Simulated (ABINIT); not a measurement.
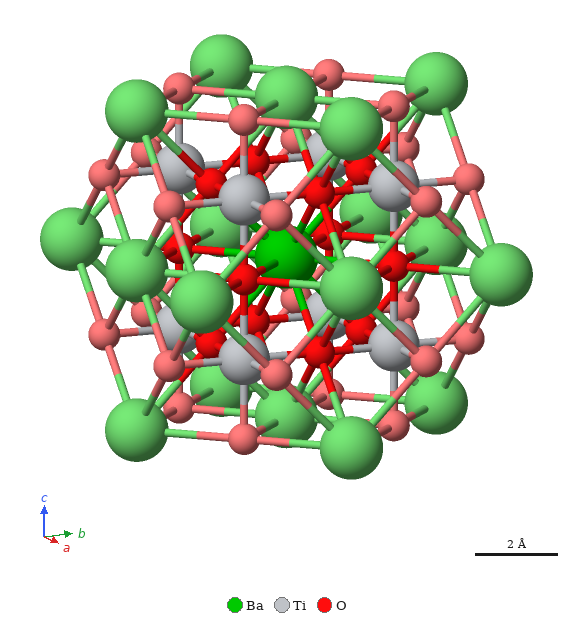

**Figure 1.** The input geometry (ball-and-stick view of the cell of the calculation, seen slightly off an axis; neighbours outside the cell are drawn fainter). An atom can appear more than once, as a periodic image.

# Single-point calculation of BaTiO$_{3}$ (part 1 of 2)

BaTiO$_{3}$ (Pm-3m, 5 atoms in the cell), computed with Kohn-Sham DFT of a periodic cell, LDA, PseudoDojo NC SR LDA v0.4.1 standard, no spin polarisation (ABINIT 10.8.3).

The structure derives from an entry of the Crystallography Open Database.

## Input file
```
pp_dirpath "./"
pseudos "Ba.upf, Ti.upf, O.upf"

acell 3*1.0
rprim
     7.5702428553     0.0000000000     0.0000000000
     0.0000000000     7.5702428553     0.0000000000
     0.0000000000     0.0000000000     7.5702428553
ntypat 3
znucl 56 22 8
natom 5
typat 1 2 3 3 3
xcart
     2.0030000000     2.0030000000     2.0030000000
     0.0000000000     0.0000000000     0.0000000000
     0.0000000000     0.0000000000     2.0030000000
     0.0000000000     2.0030000000     0.0000000000
     2.0030000000     0.0000000000     0.0000000000 Angstrom

ecut 35.0

kptopt 1
ngkpt 5 5 5
nshiftk 1
shiftk 0.0 0.0 0.0

ixc 7

nband 24
occopt 3
tsmear 0.00183747

nstep 100
tolvrs 1.0e-10

iomode 3
prtwf 0
prteig 0
prtebands 0
enunit 1
prtvol 2
prtden 1
prtvha 1
prtvclmb 1
prtpot 1
prtelf 1
```

Run on 4 threads of Arm Neoverse V2, 24 GiB of memory available, shared host.

Command:
```bash
mpirun --bind-to none -np 4 abinit run.abi > log 2>&1
```

## The program's output
```
.Version 10.8.3 of ABINIT
 Symmetries : space group Pm -3 m (#221); Bravais cP (primitive cubic)
================================================================================
 Values of the parameters that define the memory need of the present run
     intxc =       0    ionmov =       0      iscf =       7    lmnmax =       6
     lnmax =       6     mgfft =      45  mpssoang =       3    mqgrid =    3001
     natom =       5  nloc_mem =       1    nspden =       1   nspinor =       1
    nsppol =       1      nsym =      48    n1xccc =    2501    ntypat =       3
    occopt =       3   xclevel =       1
       mpw =        4305          nfft =       91125          nkpt =          10
================================================================================
================================================================================

--------------------------------------------------------------------------------
------------- Echo of variables that govern the present computation ------------
--------------------------------------------------------------------------------
 -outvars: echo values of preprocessed input variables --------
            acell      1.0000000000E+00  1.0000000000E+00  1.0000000000E+00 Bohr
              amu      1.37327000E+02  4.78800000E+01  1.59994000E+01
             ecut      3.50000000E+01 Hartree
           enunit           1
              ixc           7
         kptrlatt        5    0    0      0    5    0      0    0    5
          kptrlen      3.78512143E+01
            natom           5
            nband          24
            ngfft          45      45      45
             nkpt          10
            nstep         100
             nsym          48
           ntypat           3
           occopt           3
        prtebands           0
           prteig           0
           prtelf           1
           prtpot           1
         prtvclmb           1
           prtvha           1
           prtvol           2
            prtwf           0
            rprim      7.5702428553E+00  0.0000000000E+00  0.0000000000E+00
                       0.0000000000E+00  7.5702428553E+00  0.0000000000E+00
                       0.0000000000E+00  0.0000000000E+00  7.5702428553E+00
          spgroup         221
           tolvrs      1.00000000E-10
           tsmear      1.83747000E-03 Hartree
            typat      1  2  3  3  3
           xangst      2.0030000000E+00  2.0030000000E+00  2.0030000000E+00
                       1.3458496830E-09  1.3458496830E-09  1.3458496830E-09
                       1.3458496830E-09  1.3458496830E-09  2.0030000000E+00
                       1.3458496830E-09  2.0030000000E+00  1.3458496830E-09
                       2.0030000000E+00  1.3458496830E-09  1.3458496830E-09
            xcart      3.7851214302E+00  3.7851214302E+00  3.7851214302E+00
                       2.5432873075E-09  2.5432873075E-09  2.5432873075E-09
                       2.5432873075E-09  2.5432873075E-09  3.7851214302E+00
                       2.5432873075E-09  3.7851214302E+00  2.5432873075E-09
                       3.7851214302E+00  2.5432873075E-09  2.5432873075E-09
             xred      5.0000000034E-01  5.0000000034E-01  5.0000000034E-01
                       3.3595848326E-10  3.3595848326E-10  3.3595848326E-10
                       3.3595848326E-10  3.3595848326E-10  5.0000000034E-01
                       3.3595848326E-10  5.0000000034E-01  3.3595848326E-10
                       5.0000000034E-01  3.3595848326E-10  3.3595848326E-10
            znucl       56.00000   22.00000    8.00000

================================================================================

 chkinp: Checking input parameters for consistency.

================================================================================
== DATASET  1 ==================================================================

--- !DatasetInfo
iteration_state: {dtset: 1, }
dimensions: {natom: 5, nkpt: 10, mband: 24, nsppol: 1, nspinor: 1, nspden: 1, mpw: 4305, }
cutoff_energies: {ecut:  35.0, pawecutdg:  -1.0, }
electrons: {nelect:   4.00000000E+01, charge:   0.00000000E+00, occopt:   3.00000000E+00, tsmear:   1.83747000E-03, }
meta: {optdriver: 0, ionmov: 0, optcell: 0, iscf: 7, paral_kgb: 0, }
...

 Exchange-correlation functional for the present dataset will be:
  LDA: Perdew-Wang 92 LSD fit to Ceperley-Alder data - ixc=7
  J.P.Perdew and Y.Wang, PRB 45, 13244 (1992)

 Real(R)+Recip(G) space primitive vectors, cartesian coordinates (Bohr,Bohr^-1):
 R(1)=  7.5702429  0.0000000  0.0000000  G(1)=  0.1320962  0.0000000  0.0000000
 R(2)=  0.0000000  7.5702429  0.0000000  G(2)=  0.0000000  0.1320962  0.0000000
 R(3)=  0.0000000  0.0000000  7.5702429  G(3)=  0.0000000  0.0000000  0.1320962
 Unit cell volume ucvol=  4.3383984E+02 bohr^3
 Angles (23,13,12)=  9.00000000E+01  9.00000000E+01  9.00000000E+01 degrees

 getcut: wavevector=  0.0000  0.0000  0.0000  ngfft=  45  45  45
         ecut(hartree)=     35.000   => boxcut(ratio)=   2.18245

--- Pseudopotential description ------------------------------------------------
- pspini: atom type   1  psp file is ./Ba.upf
12 -1012 2 -1 1912                            pspcod,pspxc,lmax,lloc,mmax
     nproj     2     2     2

- pspini: atom type   2  psp file is ./Ti.upf
12 -1012 2 -1 1568                            pspcod,pspxc,lmax,lloc,mmax
     nproj     2     2     2

- pspini: atom type   3  psp file is ./O.upf
12 -1012 2 -1 926                             pspcod,pspxc,lmax,lloc,mmax
     nproj     2     2     1

   2.38488445E+03                                ecore*ucvol(ha*bohr**3)
--------------------------------------------------------------------------------

================================================================================

--- !BeginCycle
iteration_state: {dtset: 1, }
solver: {iscf: 7, nstep: 100, nline: 4, wfoptalg: 0, }
tolerances: {tolvrs: 1.00E-10, }
...

     iter   Etot(hartree)      deltaE(h)  residm     vres2
 ETOT  1  -136.79467049551    -1.368E+02 1.230E-01 1.825E+03
 ETOT  2  -128.82289780391     7.972E+00 1.452E-01 3.018E+04
 ETOT  3  -137.30527377313    -8.482E+00 3.505E-02 4.767E+02
 ETOT  4  -137.32271867383    -1.744E-02 2.846E-02 3.307E+02
 ETOT  5  -137.37448269023    -5.176E-02 2.479E-02 8.992E+01
 ETOT  6  -137.39139639834    -1.691E-02 6.665E-03 9.480E+00
 ETOT  7  -137.39328500316    -1.889E-03 7.402E-03 9.535E-01
 ETOT  8  -137.39349546836    -2.105E-04 4.463E-03 3.570E-02
 ETOT  9  -137.39350471820    -9.250E-06 4.028E-03 5.319E-05
 ETOT 10  -137.39350472165    -3.458E-09 4.372E-03 1.842E-04
 ETOT 11  -137.39350477092    -4.927E-08 2.266E-03 4.783E-06
 ETOT 12  -137.39350477227    -1.345E-09 1.360E-03 1.129E-06
 ETOT 13  -137.39350477257    -2.980E-10 5.249E-04 2.289E-07
 ETOT 14  -137.39350477264    -7.319E-11 3.252E-04 3.265E-08
 ETOT 15  -137.39350477265    -9.749E-12 1.115E-04 4.260E-10
 ETOT 16  -137.39350477265    -1.336E-12 6.500E-05 2.939E-10
 ETOT 17  -137.39350477265    -3.979E-13 5.223E-05 1.531E-11

 At SCF step   17       vres2   =  1.53E-11 < tolvrs=  1.00E-10 =>converged.

 Compute ELF
--------------------------------------------------------------------------------

 Compute kinetic energy density

 Compute gradient of the electron density
 Electron Localization Function (ELF) [min:0;max:1]
)     Maximum=    8.9268E-01  at reduced coord.    0.5111    0.5111    0.7111
)     Minimum=    4.8186E-05  at reduced coord.    0.5111    0.5111    0.5111
   Integrated=    1.5586E+02

--------------------------------------------------------------------------------
 End of ELF section

 Cartesian components of stress tensor (hartree/bohr^3)
  sigma(1 1)=  3.55945438E-04  sigma(3 2)=  0.00000000E+00
  sigma(2 2)=  3.55945438E-04  sigma(3 1)=  0.00000000E+00
  sigma(3 3)=  3.55945438E-04  sigma(2 1)=  0.00000000E+00

--- !ResultsGS
iteration_state: {dtset: 1, }
comment   : Summary of ground state results
lattice_vectors:
- [  7.5702429,   0.0000000,   0.0000000, ]
- [  0.0000000,   7.5702429,   0.0000000, ]
- [  0.0000000,   0.0000000,   7.5702429, ]
lattice_lengths: [   7.57024,    7.57024,    7.57024, ]
lattice_angles: [ 90.000,  90.000,  90.000, ] # degrees, (23, 13, 12)
lattice_volume:   4.3383984E+02
convergence: {deltae: -3.979E-13, res2:  1.531E-11, residm:  5.223E-05, diffor: null, }
etotal    :  -1.37393505E+02
entropy   :   0.00000000E+00
fermie    :   2.59956638E-01
cartesian_stress_tensor: # hartree/bohr^3
- [  3.55945438E-04,   0.00000000E+00,   0.00000000E+00, ]
- [  0.00000000E+00,   3.55945438E-04,   0.00000000E+00, ]
- [  0.00000000E+00,   0.00000000E+00,   3.55945438E-04, ]
pressure_GPa:  -1.0472E+01
xred      :
- [  5.0000E-01,   5.0000E-01,   5.0000E-01, Ba]
- [  3.3596E-10,   3.3596E-10,   3.3596E-10, Ti]
- [  3.3596E-10,   3.3596E-10,   5.0000E-01,  O]
- [  3.3596E-10,   5.0000E-01,   3.3596E-10,  O]
- [  5.0000E-01,   3.3596E-10,   3.3596E-10,  O]
cartesian_forces: # hartree/bohr
- [ -0.00000000E+00,  -0.00000000E+00,  -0.00000000E+00, ]
- [ -0.00000000E+00,  -0.00000000E+00,  -0.00000000E+00, ]
- [ -0.00000000E+00,  -0.00000000E+00,  -0.00000000E+00, ]
- [ -0.00000000E+00,  -0.00000000E+00,  -0.00000000E+00, ]
- [ -0.00000000E+00,  -0.00000000E+00,  -0.00000000E+00, ]
force_length_stats: {min:   0.00000000E+00, max:   0.00000000E+00, mean:   0.00000000E+00, }
...

 Integrated electronic density in atomic spheres:
 ------------------------------------------------
 Atom  Sphere_radius  Integrated_density
    1        2.00000          5.29118945
    2        2.00000          9.38943731
    3        2.00000          6.17845776
    4        2.00000          6.17845776
    5        2.00000          6.17845776
================================================================================

 ----iterations are completed or convergence reached----
```

Time and hardware: the LDA single point behind this (5 atoms in its input) took 18 s on 4 MPI ranks of Arm Neoverse V2. The machine was shared, so the time is rough.
